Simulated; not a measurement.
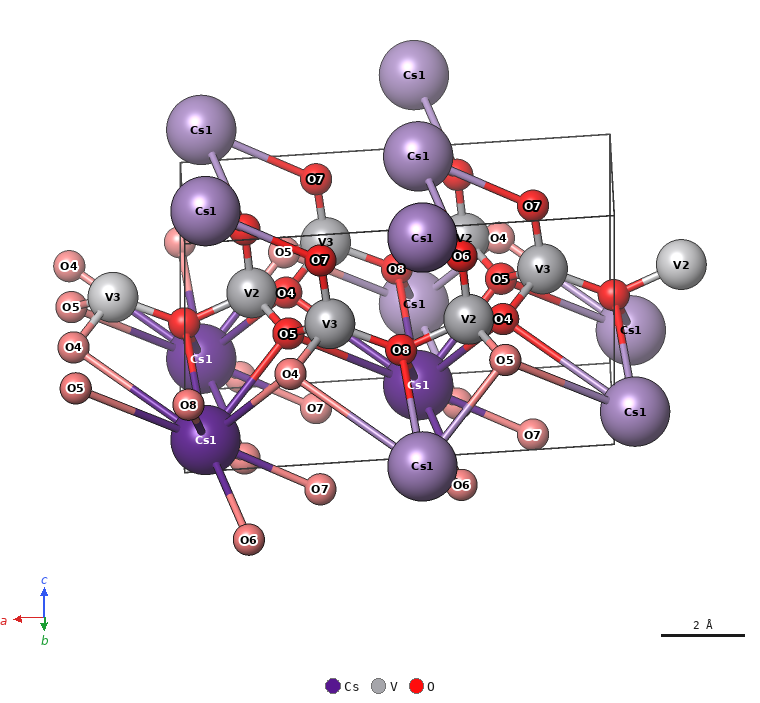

Fig. 1: The structure (ball-and-stick view of the cell 2 times as large as that of the calculation, set on its symmetry axes, seen at an oblique angle; neighbours outside the cell are drawn fainter; atoms are numbered from 1 in the order of the input).

CsV2O5 (charge −0.1): single-point calculation (part 1 of 2)

- system: CsV2O5 (Cm, 8 atoms in the cell, total charge −0.1)
- method: DFT PBE+U, scalar-relativistic, plane waves, PAW, Ueff = 3.25 eV on V d, spin-polarised

The structure derives from a Materials Project entry. Figures and captions count atoms from 1; the log counts them from 0 in places.

Log
```
Cs: projections on atomic orbitals take those of the free atom [Kr 4d10] 5s2 5p6 6s1, of charge +0.00 (hamiltonian.pseudopotentials.projection_atoms); the dataset's partial waves leave at most 8.5e-6 of an orbital's norm unspanned inside its sphere
V: projections on atomic orbitals take those of the free atom [Ne] 3s2 3p6 3d3 4s2, of charge +0.00 (hamiltonian.pseudopotentials.projection_atoms); the dataset's partial waves leave at most 5.8e-7 of an orbital's norm unspanned inside its sphere
O: projections on atomic orbitals take those of the free atom [He] 2s2 2p4, of charge +0.00 (hamiltonian.pseudopotentials.projection_atoms); the dataset's partial waves leave at most 1.9e-8 of an orbital's norm unspanned inside its sphere
Engine: dft, aarch64-unknown-linux-gnu
Pseudopotentials: kind: paw
Pseudopotential: Cs, paw, valence charge 9, recommended cutoff 420 eV (normal), Cs.paw
Pseudopotential: V, paw, valence charge 13, recommended cutoff 420 eV (normal), V.paw
Pseudopotential: O, paw, valence charge 6, recommended cutoff 420 eV (normal), O.paw
Functional definition: PBE
  parameter kappa = 0.804
  parameter beta = 0.06672455060314922
  exchange = pbe_x(kappa = kappa, mu = beta*pi^2/3)
  correlation = pbe_c(beta = beta)
Crystal: 8 atoms, lattice volume = 178.473 Å³
Basis set: ecut = 420 eV, 3481 PW (Γ), exchange–correlation on 80×80×80 points (8 copies of the dense FFT grid, shifted against one another)
Bands: 42, of which v1, the nominal top of the filled ones, is band 33 counted from 1 (32 counted from 0)
Symmetry: 2 space group operations
Space group: Cm (ITA 8), of the structure as read, at distance tolerance 5.6e-5 Å
Magnetic group: BNS 8.32 (UNI 39), of the structure as read, at distance tolerance 5.6e-5 Å
k-points: 47 of 144 (time reversal used)
Non-local potential: Cs, projectors of the file, l = 0: 3, l = 1: 2, l = 2: 2, l = 3: 2
Non-local potential: V, projectors of the file, l = 0: 3, l = 1: 2, l = 2: 3, l = 3: 1
Non-local potential: O, projectors of the file, l = 0: 2, l = 1: 2, l = 2: 1
PAW form: soft (Blöchl's): semilocal exchange-correlation on the pseudo side does not see the compensation charge
PAW one-centre angular grid: Cs, 194 points (default); XC on 64 Gauss nodes
PAW one-centre angular grid: V, 590 points (default); XC on 64 Gauss nodes
PAW one-centre angular grid: O, 110 points (default); XC on 64 Gauss nodes
Initial density: superposition of atomic densities (chi_scale 0.1, normalization cell, long waves kept (reshape's long-wave potential 0.01 eV rms))
Starting moments: Σ|m| = 0.96 μB on 7 of 8 sites
Initial wavefunctions: pseudopotential atomic-orbital guess
Functional: x = pbe(κ = 0.804, μ = 0.2195149727645171), c = pbe(β = 0.06672455060314922)
SCF iter   1: F=—  HF=-14332.335158 eV  |F-HF|=—  |Δ(HF+E_count)|=         —  Δρ=2.85e-2 (↑2.85e-2 ↓2.08e-2)  dr2=4.41e0  dr2_m=1.72e-1  M=1.051 μB ∫|m|=1.401 μB  β_m=0.30  ethr=3.10e-3  ⟨swp⟩=6.9  Hψ=15336  notcnv=0
preconditioner: auto → Resta (q_TF=auto, 2.306 Å⁻¹)  ε∞=4.7  [insulator: Δε(μ)=0.225 eV  Ē_g=9.944 eV  σ=0.050 eV  W_gap=0.71  n_scr=28 (ndim 8)  ℏωp=19.1 eV  f_vac=0.119  D(μ)=4.67/eV (n_scr^D=28)  ε∞_Penn≈4.7]
spin=Collinear: Resta preconditioning applied to the charge; magnetization (m = ρ↑ − ρ↓) channel mixes plain (no charge-response kernel on spin).
SCF iter   2: F=—  HF=-14332.057595 eV  |F-HF|=—  |Δ(HF+E_count)|=   2.78e-1  Δρ=1.74e-2 (↑1.74e-2 ↓1.68e-2)  dr2=1.97e0  dr2_m=1.03e-1  M=1.100 μB ∫|m|=1.447 μB  β_m=0.30  ethr=3.10e-3  ⟨swp⟩=2.1  Hψ=5320  notcnv=0  defer=312
preconditioner: auto → Kerker (q_TF=auto, 2.306 Å⁻¹)  [metal: Δε(μ)=0.007 eV  Ē_g=10.198 eV  σ=0.050 eV  W_gap=0.08  n_scr=28 (ndim 8)  ℏωp=19.1 eV  f_vac=0.134  D(μ)=3.53/eV (n_scr^D=20)]
spin=Collinear: Kerker preconditioning applied to the charge; magnetization (m = ρ↑ − ρ↓) channel mixes plain (no charge-response kernel on spin).
SCF iter   3: F=—  HF=-14332.056431 eV  |F-HF|=—  |Δ(HF+E_count)|=   1.16e-3  Δρ=1.54e-2 (↑1.54e-2 ↓1.17e-2)  dr2=1.21e0  dr2_m=8.35e-2  M=1.100 μB ∫|m|=1.508 μB  β_m=1.00  ethr=3.03e-3  ⟨swp⟩=2.0  Hψ=4170  notcnv=0  defer=312
SCF iter   4: F=—  HF=-14331.921101 eV  |F-HF|=—  |Δ(HF+E_count)|=   1.35e-1  Δρ=6.10e-3 (↑6.10e-3 ↓4.54e-3)  dr2=2.68e-1  dr2_m=3.98e-3  M=1.100 μB ∫|m|=1.595 μB  β_m=0.30  ethr=1.86e-3  ⟨swp⟩=2.6  Hψ=7480  notcnv=0  defer=294
SCF iter   5: F=—  HF=-14331.983514 eV  |F-HF|=—  |Δ(HF+E_count)|=   6.24e-2  Δρ=3.63e-3 (↑3.55e-3 ↓3.63e-3)  dr2=1.43e-1  dr2_m=2.57e-3  M=1.100 μB ∫|m|=1.605 μB  β_m=1.00  ethr=4.11e-4  ⟨swp⟩=2.1  Hψ=4766  notcnv=0  defer=279
SCF iter   6: F=—  HF=-14332.036074 eV  |F-HF|=—  |Δ(HF+E_count)|=   5.26e-2  Δρ=2.32e-3 (↑2.32e-3 ↓2.07e-3)  dr2=6.51e-2  dr2_m=7.51e-4  M=1.100 μB ∫|m|=1.629 μB  β_m=0.30  ethr=2.20e-4  ⟨swp⟩=2.1  Hψ=4796  notcnv=0  defer=276
SCF iter   7: F=—  HF=-14332.074184 eV  |F-HF|=—  |Δ(HF+E_count)|=   3.81e-2  Δρ=1.70e-3 (↑1.70e-3 ↓1.63e-3)  dr2=2.29e-2  dr2_m=6.80e-4  M=1.100 μB ∫|m|=1.634 μB  β_m=0.30  ethr=1.00e-4  ⟨swp⟩=2.1  Hψ=6512  notcnv=0  defer=284
SCF iter   8: F=—  HF=-14332.098508 eV  |F-HF|=—  |Δ(HF+E_count)|=   2.43e-2  Δρ=1.21e-3 (↑1.21e-3 ↓1.16e-3)  dr2=8.16e-3  dr2_m=5.35e-4  M=1.100 μB ∫|m|=1.636 μB  β_m=0.30  ethr=3.52e-5  ⟨swp⟩=2.1  Hψ=6158  notcnv=0  defer=283
SCF iter   9: F=—  HF=-14332.113015 eV  |F-HF|=—  |Δ(HF+E_count)|=   1.45e-2  Δρ=6.86e-4 (↑6.86e-4 ↓6.82e-4)  dr2=2.20e-3  dr2_m=3.76e-4  M=1.100 μB ∫|m|=1.635 μB  β_m=0.30  ethr=1.25e-5  ⟨swp⟩=2.0  Hψ=6281  notcnv=0  defer=282
SCF iter  10: F=—  HF=-14332.120059 eV  |F-HF|=—  |Δ(HF+E_count)|=   7.04e-3  Δρ=6.13e-4 (↑6.13e-4 ↓4.81e-4)  dr2=8.78e-4  dr2_m=3.46e-4  M=1.100 μB ∫|m|=1.635 μB  β_m=0.30  ethr=3.37e-6  ⟨swp⟩=2.0  Hψ=5764  notcnv=0  defer=282
Mixer restart at iter 10: flushing history
spin-set hold released at iteration 10 (site moments contracting): the magnetisation degrees of freedom join the quasi-Newton model from the next iteration; the mixer history was flushed
SCF iter  11: F=—  HF=-14332.123352 eV  |F-HF|=—  |Δ(HF+E_count)|=   3.29e-3  Δρ=5.54e-4 (↑5.54e-4 ↓3.79e-4)  dr2=7.20e-4  dr2_m=2.63e-4  M=1.100 μB ∫|m|=1.633 μB  β_m=0.65  ethr=1.35e-6  ⟨swp⟩=1.6  Hψ=3872  notcnv=0  defer=282
SCF iter  12: F=—  HF=-14332.128066 eV  |F-HF|=—  |Δ(HF+E_count)|=   4.71e-3  Δρ=2.17e-4 (↑1.82e-4 ↓2.17e-4)  dr2=3.54e-4  dr2_m=1.81e-5  M=1.100 μB ∫|m|=1.625 μB  β_m=0.76  ethr=1.11e-6  ⟨swp⟩=2.0  Hψ=7126  notcnv=0  defer=282
SCF iter  13: F=—  HF=-14332.128164 eV  |F-HF|=—  |Δ(HF+E_count)|=   9.81e-5  Δρ=3.31e-4 (↑3.31e-4 ↓1.51e-4)  dr2=5.73e-4  dr2_m=1.97e-5  M=1.100 μB ∫|m|=1.621 μB  β_m=0.67  ethr=5.44e-7  ⟨swp⟩=2.1  Hψ=6795  notcnv=0  defer=277
SCF iter  14: F=—  HF=-14332.128157 eV  |F-HF|=—  |Δ(HF+E_count)|=   6.55e-6  Δρ=1.04e-4 (↑9.06e-5 ↓1.04e-4)  dr2=1.15e-4  dr2_m=3.80e-6  M=1.100 μB ∫|m|=1.618 μB  β_m=0.73  ethr=5.44e-7  ⟨swp⟩=2.0  Hψ=4897  notcnv=0  defer=277
SCF iter  15: F=—  HF=-14332.128172 eV  |F-HF|=—  |Δ(HF+E_count)|=   1.50e-5  Δρ=7.92e-5 (↑7.92e-5 ↓5.94e-5)  dr2=5.70e-5  dr2_m=1.11e-6  M=1.100 μB ∫|m|=1.615 μB  β_m=0.72  ethr=1.77e-7  ⟨swp⟩=2.0  Hψ=5601  notcnv=0  defer=277
SCF iter  16: F=—  HF=-14332.128172 eV  |F-HF|=—  |Δ(HF+E_count)|=   5.22e-7  Δρ=2.83e-5 (↑2.83e-5 ↓2.53e-5)  dr2=9.97e-6  dr2_m=4.03e-7  M=1.100 μB ∫|m|=1.612 μB  β_m=0.86  ethr=8.76e-8  ⟨swp⟩=2.1  Hψ=4940  notcnv=0  defer=277
SCF iter  17: F=—  HF=-14332.128174 eV  |F-HF|=—  |Δ(HF+E_count)|=   2.06e-6  Δρ=3.48e-5 (↑3.48e-5 ↓3.26e-5)  dr2=9.35e-6  dr2_m=1.51e-7  M=1.100 μB ∫|m|=1.612 μB  β_m=0.76  ethr=1.53e-8  ⟨swp⟩=2.0  Hψ=5498  notcnv=0  defer=277
SCF iter  18: F=—  HF=-14332.128173 eV  |F-HF|=—  |Δ(HF+E_count)|=   6.28e-7  Δρ=2.19e-5 (↑2.19e-5 ↓1.03e-5)  dr2=1.98e-6  dr2_m=1.55e-7  M=1.100 μB ∫|m|=1.612 μB  β_m=0.76  ethr=1.44e-8  ⟨swp⟩=2.0  Hψ=5488  notcnv=0  defer=277
SCF iter  19: F=—  HF=-14332.128173 eV  |F-HF|=—  |Δ(HF+E_count)|=   1.50e-7  Δρ=9.89e-6 (↑8.39e-6 ↓9.89e-6)  dr2=6.09e-7  dr2_m=4.68e-8  M=1.100 μB ∫|m|=1.612 μB  β_m=0.74  ethr=3.04e-9  ⟨swp⟩=2.0  Hψ=6017  notcnv=0  defer=277
SCF iter  20: F=—  HF=-14332.128173 eV  |F-HF|=—  |Δ(HF+E_count)|=   5.11e-8  Δρ=5.43e-6 (↑5.43e-6 ↓2.91e-6)  dr2=1.14e-7  dr2_m=1.43e-8  M=1.100 μB ∫|m|=1.612 μB  β_m=0.85  ethr=9.36e-10  ⟨swp⟩=2.0  Hψ=5450  notcnv=0  defer=277
iter 21 did not close the SCF: its close was put off for a magnetic moment that had not settled (scf_convergence_deferred on its scf_iter line)
SCF iter  21: F=-14332.128173 eV  HF=-14332.128173 eV  |F-HF|=2.08e-8  |Δ(HF+E_count)|=   4.11e-8  Δρ=2.97e-6 (↑2.97e-6 ↓2.64e-6)  dr2=4.99e-8  dr2_m=3.18e-9  M=1.100 μB ∫|m|=1.613 μB  β_m=0.80  ethr=1.54e-10  ⟨swp⟩=10.8  Hψ=15004  notcnv=0
SCF iter  22: F=-14332.128173 eV  HF=-14332.128173 eV  |F-HF|=6.42e-9  |Δ(HF+E_count)|=   3.59e-9  Δρ=1.75e-6 (↑1.75e-6 ↓1.29e-6)  dr2=1.70e-8  dr2_m=1.34e-9  M=1.100 μB ∫|m|=1.613 μB  ethr=7.66e-11  ⟨swp⟩=2.1  Hψ=11347  notcnv=0
SCF 1 converged in 22 iterations: F = -14332.128173 eV  dr2 = 1.70e-8
  greatest PAW one-centre occupation: 1.000 electrons in one spin orbital (limit 2), on the V atom at site 1 (counted from 0), in its partial waves of l = 0
Symmetry: 1 space group operations
k-points: 76 of 144 (time reversal used)
Initial density: read from a saved state, or passed on in memory by an earlier SCF of this step, an earlier step, the calling program or the single point that the run made first
Starting moments: Σ|m| = 0.96 μB on 7 of 8 sites; this step starts from the density that it was given
Initial wavefunctions: those read from a saved state, or passed on in memory by an earlier step or the calling program
iter 1 solved again at ethr=2.61e-11 eV; its pass at ethr=1.54e-6 eV (dr2=1.70e-8 eV) is discarded
```

Run time: the run behind this (8 atoms in its input) took 10 min of wall time on 2 threads of Arm Neoverse N1, with a peak memory of 2.5 GiB. The command was `dft run input.yaml --threads 2 --pin off --max-ram 4096MiB --backend cpu --events-out ev --progress --plain --runs-dir out`. The host was shared, so the time is rough. The program was a development build.
